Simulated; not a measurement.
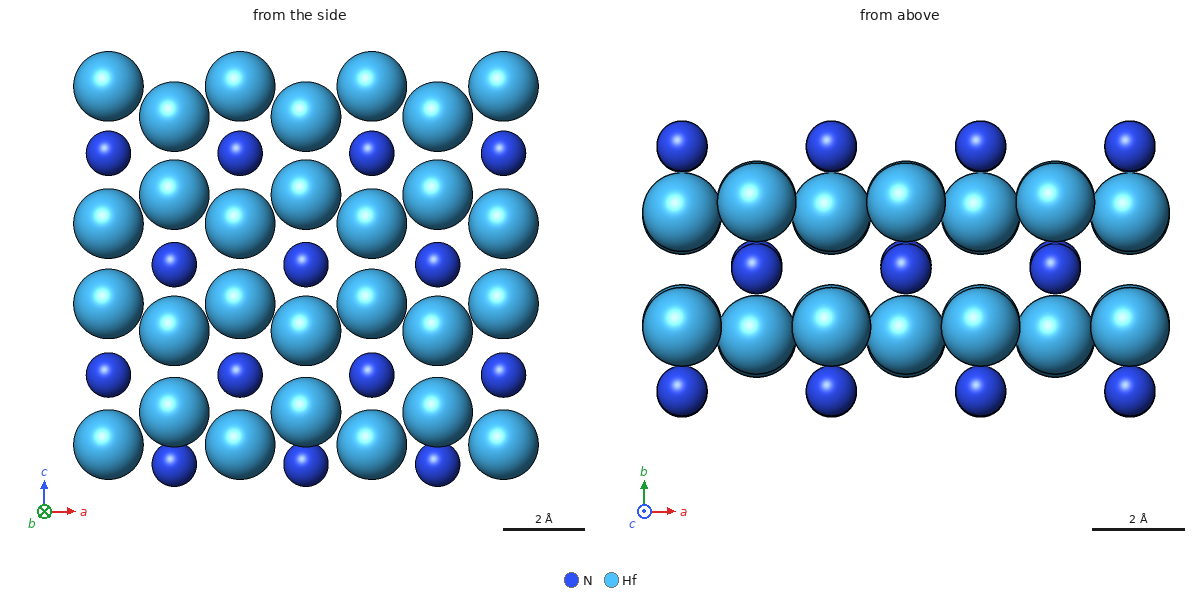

A spheres-only picture of a periodic slab, seen from the side and from above. The surface normal points up in side views; the vacuum is left out. 3×1 cells are drawn in the plane, with atoms at the edges repeated.

The cell holds 8 Hf, 4 N. The slab was cut from bulk Hf2N (P4_2/mnm).

How far does the slab extend along the normal?

About 9 Å from the lowest to the highest atom.

On which plane does the slab lie?

(1 0 0).

Calculation details: unnamed code, DFT PBE, scalar-relativistic, plane waves, PAW; cutoff 420 eV, an 11×7×1 mesh of k-points, Gaussian smearing of 0.1 eV, no spin polarisation.

Predict the work functions of both surfaces.

3.81 eV at the top and 4.47 eV at the bottom.

Provenance: a structure listed in the Materials Project, from which a slab was cut. The atoms were relaxed in a fixed cell with DFT PBE, scalar-relativistic, plane waves, PAW.

Cost: the PBE relaxation behind this (12 atoms in its input) took 16 min of wall time on 2 threads of Arm Neoverse V2, with a peak memory of 1.6 GiB. The host was shared, so the time is rough. The program was a development build.
